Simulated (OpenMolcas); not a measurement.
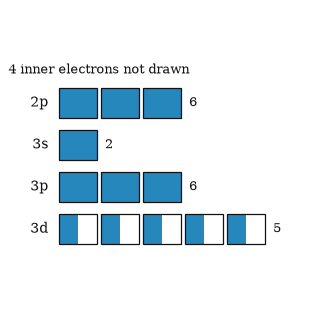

Figure 1. The outer shells of the leading configuration of the lowest level: a box for each of the 2l + 1 orbitals, shaded by the share of the shell that is filled, with the electron count at the right.

**Fe³⁺: multiconfigurational calculation (part 1 of 2)**

Fe³⁺, among 4 point charges of −2.5 e at 2.33 Å, square (D4h), whose field is part of the energies. Computed at this level: state-averaged CASSCF, active space 5 electrons in the shell 3d, basis ANO-RCC-VDZP, DKH2 scalar Hamiltonian, spin-orbit coupling by RASSI with atomic mean-field integrals (OpenMolcas).

**Input file**
```
&GATEWAY
Coord
1

Fe 0.0 0.0 0.0
Basis=ANO-RCC-VDZP
Group=XYZ
NoMove
AngMom=0.0 0.0 0.0
AMFI
XField
2 Angstrom 0
2.330000 0.000000 0.000000 -2.500000
0.000000 2.330000 0.000000 -2.500000
&SEWARD
&RASSCF
FileOrb=start.orb
Symmetry=1
Spin=6
nActEl=5 0 0
Inactive=3 6
Ras2=5 0
CIRoot=1 1 1
SDav=1
CIMx=300
Iter=120 100
PrWF=0.3
OrbListing=Nothing
MaxOrb=0
>>> COPY $Project.JobIph JOB001
&RASSCF
FileOrb=start.orb
Symmetry=1
Spin=4
nActEl=5 0 0
Inactive=3 6
Ras2=5 0
CIRoot=24 24 1
SDav=24
CIMx=300
Iter=120 100
PrWF=0.3
OrbListing=Nothing
MaxOrb=0
>>> COPY $Project.JobIph JOB002
&RASSCF
FileOrb=start.orb
Symmetry=1
Spin=2
nActEl=5 0 0
Inactive=3 6
Ras2=5 0
CIRoot=75 75 1
SDav=75
CIMx=300
Iter=120 100
PrWF=0.3
OrbListing=Nothing
MaxOrb=0
>>> COPY $Project.JobIph JOB003
&RASSI
NrOfJobIphs=3 1 24 75
1
1 2 3 4 5 6 7 8 9 10 11 12 13 14 15 16 17 18 19 20 21 22 23 24
1 2 3 4 5 6 7 8 9 10 11 12 13 14 15 16 17 18 19 20 21 22 23 24 25 26 27
28 29 30 31 32 33 34 35 36 37 38 39 40 41 42 43 44 45 46 47 48 49 50 51
52 53 54 55 56 57 58 59 60 61 62 63 64 65 66 67 68 69 70 71 72 73 74 75
IphNames
JOB001
JOB002
JOB003
EJob
SpinOrbit
DIPRint=1.0
SOCoupling=1000.0
Subsets=2
Property=9
'ANGMOM' 1 'ANGMOM' 2 'ANGMOM' 3 'MLTPL  1' 1 'MLTPL  1' 2 'MLTPL  1' 3
'AMFI' 1 'AMFI' 2 'AMFI' 3
SOProperty=3
'ANGMOM' 1 'ANGMOM' 2 'ANGMOM' 3
```

The file start.orb holds starting orbitals from an earlier step. A driver script formed the levels outside the program, from RASSI's spin-orbit matrix and the active-space energies, averaged over the components of each term or state.

Run as:
```bash
OMP_NUM_THREADS=1 MOLCAS_MEM=1689 MOLCAS_PROJECT=a pymolcas a.inp > a.log  # once for each step of the input, in one work folder
```

**Output (extracts)**
```
--- SEWARD ---
Basis set label: FE.ANO-RCC...5S4P2D1F.

      Electronic valence basis set:
      ------------------
      Associated Effective Charge  26.000000 au
      Associated Actual Charge     26.000000 au
      Nuclear Model: Point charge

      Shell  nPrim  nBasis  Cartesian Spherical Contaminant
         s      21       5        X
         p      15       4        X
         d      10       2                 X
         f       6       1                 X
                  Relativistic Douglas-Kroll-Hess integrals:
                    - DKH order of Hamiltonian: 2
                    - DKH order of Properties : 0
                  Atomic mean-field integrals
--- RASSCF ---
Wave function specifications:
      -----------------------------

      Number of closed shell electrons          18
      Number of electrons in active shells       5
      Max number of holes in RAS1 space          0
      Max nr of electrons in RAS3 space          0
      Number of inactive orbitals                9
      Number of active orbitals                  5
      Number of secondary orbitals              20
      Spin quantum number                      2.5
      State symmetry                             1
Orbital specifications:
      -----------------------

      Symmetry species                           1   2
                                                ag  au
      Frozen orbitals                            0   0
      Inactive orbitals                          3   6
      Active orbitals                            5   0
      RAS1 orbitals                              0   0
      RAS2 orbitals                              5   0
      RAS3 orbitals                              0   0
      Secondary orbitals                         7  13
      Deleted orbitals                           0   0
      Number of basis functions                 15  19
      Number of CSFs                             1
      Number of root(s) required                 1
      Iter CI   SX   CI       RASSCF       Energy    max ROT     max BLB   max BLB  Level Ln srch  Step   QN
          iter iter root      energy       change     param      element    value   shift minimum  type update
 Nr of preliminary CI iterations:   1
      Total energies have been shifted. Add                -1000.00 au
        1   1    7    1  -276.00358847    0.00E+00  -1.97E-01*   8  15 1  4.16E-01*  0.00   0.00    SX    NO
        2   1    7    1  -276.25971458   -2.56E-01* -6.99E-02    6  12 2  2.86E-01*  0.13   0.00    SX    NO
        3   1    7    1  -276.28657641   -2.69E-02*  4.55E-02    4  10 2 -9.95E-02*  0.00   0.00    SX    NO
        4   1    7    1  -276.29262200   -6.05E-03* -2.93E-02    6  12 2  7.03E-02*  0.06   0.00    SX    NO
        5   1    6    1  -276.29507184   -2.45E-03* -1.13E-02    5  11 2 -4.31E-02*  0.00   0.61    QN   YES
        6   1    6    1  -276.29681246   -1.74E-03* -1.43E-03    5  11 2 -1.85E-03*  0.02   1.04    QN   YES
        7   1    5    1  -276.29681542   -2.96E-06*  7.47E-04    6  10 1  6.05E-04*  0.02   0.74    QN   YES
        8   1    5    1  -276.29681606   -6.37E-07*  7.56E-05    6  12 2  8.07E-05   0.02   0.92    QN   YES
        9   1    4    1  -276.29681607   -1.19E-08* -3.33E-06    4  10 2 -1.14E-05   0.02   0.93    QN   YES
       10   1    2    1  -276.29681607   -1.17E-10  -3.44E-07    6  12 2  4.48E-07   0.02   0.98    QN   YES
      Convergence after 10 iterations
       11   1    2    1  -276.29681607   -1.82E-12  -3.44E-07    6  13 1  6.70E-08   0.02   0.98    QN   YES
      Natural orbitals and occupation numbers for root  1
      sym 1:   1.000000   1.000000   1.000000   1.000000   1.000000
::    RASSCF root number  1 Total energy:  -1276.29681607
--- RASSCF ---
Wave function specifications:
      -----------------------------

      Number of closed shell electrons          18
      Number of electrons in active shells       5
      Max number of holes in RAS1 space          0
      Max nr of electrons in RAS3 space          0
      Number of inactive orbitals                9
      Number of active orbitals                  5
      Number of secondary orbitals              20
      Spin quantum number                      1.5
      State symmetry                             1
Orbital specifications:
      -----------------------

      Symmetry species                           1   2
                                                ag  au
      Frozen orbitals                            0   0
      Inactive orbitals                          3   6
      Active orbitals                            5   0
      RAS1 orbitals                              0   0
      RAS2 orbitals                              5   0
      RAS3 orbitals                              0   0
      Secondary orbitals                         7  13
      Deleted orbitals                           0   0
      Number of basis functions                 15  19
      Number of CSFs                            24
      Number of root(s) required                24
      Iter CI   SX   CI       RASSCF       Energy    max ROT     max BLB   max BLB  Level Ln srch  Step   QN
          iter iter root      energy       change     param      element    value   shift minimum  type update
 Nr of preliminary CI iterations:   1
      Total energies have been shifted. Add                -1000.00 au
        1   1    6    0  -276.08032915    0.00E+00   1.84E-02    8  15 1 -2.41E-02*  0.01   0.00    SX    NO
        2   1    6    0  -276.08140383   -1.07E-03* -9.40E-03    5  11 2 -2.55E-02*  0.00   0.00    SX    NO
        3   1    6    0  -276.08164440   -2.41E-04* -7.00E-03    6  10 2  1.43E-02*  0.00   0.00    SX    NO
        4   1    6    0  -276.08174806   -1.04E-04* -4.99E-03    4  12 2 -1.02E-02*  0.00   0.00    SX    NO
        5   1    6    0  -276.08179920   -5.11E-05* -2.02E-03    4  12 2  6.98E-03*  0.00   0.59    LS   YES
        6   1    4    0  -276.08184609   -4.69E-05* -1.99E-04    6  10 1 -1.09E-04*  0.00   1.01    QN   YES
        7   1    4    0  -276.08184610   -1.56E-08* -6.52E-05    6  10 1  5.41E-05   0.00   0.67    QN   YES
        8   1    3    0  -276.08184611   -5.32E-09  -4.64E-07    4  12 2 -1.57E-06   0.00   1.00    QN   YES
      Convergence after  8 iterations
        9   1    3    0  -276.08184611   -4.55E-13  -4.64E-07    4   9 2  4.50E-08   0.00   1.00    QN   YES
      Natural orbitals and occupation numbers for root  1
      sym 1:   1.000000   1.000000   1.449129   1.000000   0.550871
      Natural orbitals and occupation numbers for root  2
      sym 1:   0.890681   1.425279   1.003814   1.105720   0.574507
      Natural orbitals and occupation numbers for root  3
      sym 1:   0.890681   1.105720   1.003814   1.425279   0.574507
::    RASSCF root number  1 Total energy:  -1276.13704801
::    RASSCF root number  2 Total energy:  -1276.13582739
::    RASSCF root number  3 Total energy:  -1276.13582739
::    RASSCF root number  4 Total energy:  -1276.13426956
::    RASSCF root number  5 Total energy:  -1276.13073704
::    RASSCF root number  6 Total energy:  -1276.13073704
::    RASSCF root number  7 Total energy:  -1276.12883492
::    RASSCF root number  8 Total energy:  -1276.12708295
::    RASSCF root number  9 Total energy:  -1276.12492311
::    RASSCF root number 10 Total energy:  -1276.11760190
::    RASSCF root number 11 Total energy:  -1276.11760190
::    RASSCF root number 12 Total energy:  -1276.09861051
::    RASSCF root number 13 Total energy:  -1276.09688735
::    RASSCF root number 14 Total energy:  -1276.09663508
::    RASSCF root number 15 Total energy:  -1276.08391295
::    RASSCF root number 16 Total energy:  -1276.07470784
::    RASSCF root number 17 Total energy:  -1276.07470784
::    RASSCF root number 18 Total energy:  -1276.01324544
::    RASSCF root number 19 Total energy:  -1276.00677950
::    RASSCF root number 20 Total energy:  -1276.00677950
::    RASSCF root number 21 Total energy:  -1276.00039291
::    RASSCF root number 22 Total energy:  -1276.00039291
::    RASSCF root number 23 Total energy:  -1275.99931005
::    RASSCF root number 24 Total energy:  -1275.99145352
--- RASSCF ---
Wave function specifications:
      -----------------------------

      Number of closed shell electrons          18
      Number of electrons in active shells       5
      Max number of holes in RAS1 space          0
      Max nr of electrons in RAS3 space          0
      Number of inactive orbitals                9
      Number of active orbitals                  5
      Number of secondary orbitals              20
      Spin quantum number                      0.5
      State symmetry                             1
Orbital specifications:
      -----------------------

      Symmetry species                           1   2
                                                ag  au
      Frozen orbitals                            0   0
      Inactive orbitals                          3   6
      Active orbitals                            5   0
      RAS1 orbitals                              0   0
      RAS2 orbitals                              5   0
      RAS3 orbitals                              0   0
      Secondary orbitals                         7  13
      Deleted orbitals                           0   0
      Number of basis functions                 15  19
      Number of CSFs                            75
      Number of root(s) required                75
      Iter CI   SX   CI       RASSCF       Energy    max ROT     max BLB   max BLB  Level Ln srch  Step   QN
          iter iter root      energy       change     param      element    value   shift minimum  type update
 Nr of preliminary CI iterations:   1
      Total energies have been shifted. Add                -1000.00 au
        1   1    7    0  -275.95377889    0.00E+00  -1.06E-02    4  11 1 -1.42E-02*  0.00   0.00    SX    NO
        2   1    7    0  -275.95416881   -3.90E-04* -5.20E-03    6  10 2 -1.55E-02*  0.00   0.00    SX    NO
        3   1    7    0  -275.95425687   -8.81E-05*  3.83E-03    4  12 2  8.72E-03*  0.00   0.00    SX    NO
        4   1    6    0  -275.95429577   -3.89E-05* -2.59E-03    4  12 2 -6.23E-03*  0.00   0.00    SX    NO
        5   1    6    0  -275.95431457   -1.88E-05*  1.05E-03    4  12 2  4.26E-03*  0.00   0.59    LS   YES
        6   1    4    0  -275.95433152   -1.69E-05* -4.94E-05    6  10 1 -2.70E-05   0.00   1.01    QN   YES
        7   1    4    0  -275.95433152   -1.70E-09   1.45E-05    6  10 1  1.15E-05   0.00   0.73    QN   YES
      Convergence after  7 iterations
        8   1    4    0  -275.95433152   -3.21E-10   1.45E-05    4  12 2 -9.87E-07   0.00   0.73    QN   YES
      Natural orbitals and occupation numbers for root  1
      sym 1:   1.059711   1.235323   0.580412   1.235323   0.889231
      Natural orbitals and occupation numbers for root  2
      sym 1:   1.042764   1.340303   0.986010   1.038037   0.592886
      Natural orbitals and occupation numbers for root  3
      sym 1:   1.042764   1.038037   0.592886   1.340303   0.986010
::    RASSCF root number  1 Total energy:  -1276.06157227
::    RASSCF root number  2 Total energy:  -1276.06149521
::    RASSCF root number  3 Total energy:  -1276.06149521
::    RASSCF root number  4 Total energy:  -1276.06111019
::    RASSCF root number  5 Total energy:  -1276.06042378
::    RASSCF root number  6 Total energy:  -1276.05970599
::    RASSCF root number  7 Total energy:  -1276.05970599
::    RASSCF root number  8 Total energy:  -1276.05945983
::    RASSCF root number  9 Total energy:  -1276.05919428
::    RASSCF root number 10 Total energy:  -1276.05763240
::    RASSCF root number 11 Total energy:  -1276.05763240
::    RASSCF root number 12 Total energy:  -1276.05564885
::    RASSCF root number 13 Total energy:  -1276.05563789
::    RASSCF root number 14 Total energy:  -1276.03596156
::    RASSCF root number 15 Total energy:  -1276.03222802
::    RASSCF root number 16 Total energy:  -1276.03222802
::    RASSCF root number 17 Total energy:  -1276.03105001
::    RASSCF root number 18 Total energy:  -1276.02981581
::    RASSCF root number 19 Total energy:  -1276.02808993
::    RASSCF root number 20 Total energy:  -1276.02808993
::    RASSCF root number 21 Total energy:  -1276.02774340
::    RASSCF root number 22 Total energy:  -1276.02373215
::    RASSCF root number 23 Total energy:  -1276.02373215
::    RASSCF root number 24 Total energy:  -1276.02125257
::    RASSCF root number 25 Total energy:  -1276.02103383
::    RASSCF root number 26 Total energy:  -1276.02002856
::    RASSCF root number 27 Total energy:  -1276.01915242
::    RASSCF root number 28 Total energy:  -1276.01769058
::    RASSCF root number 29 Total energy:  -1276.01769058
::    RASSCF root number 30 Total energy:  -1276.01361777
```

(Continued in part 2.) Outcome of the run: converged.

Cost: the OpenMolcas run behind this needed 26 s of wall time on one thread of Arm Neoverse V1. The host was shared with other jobs, which can slow a run.
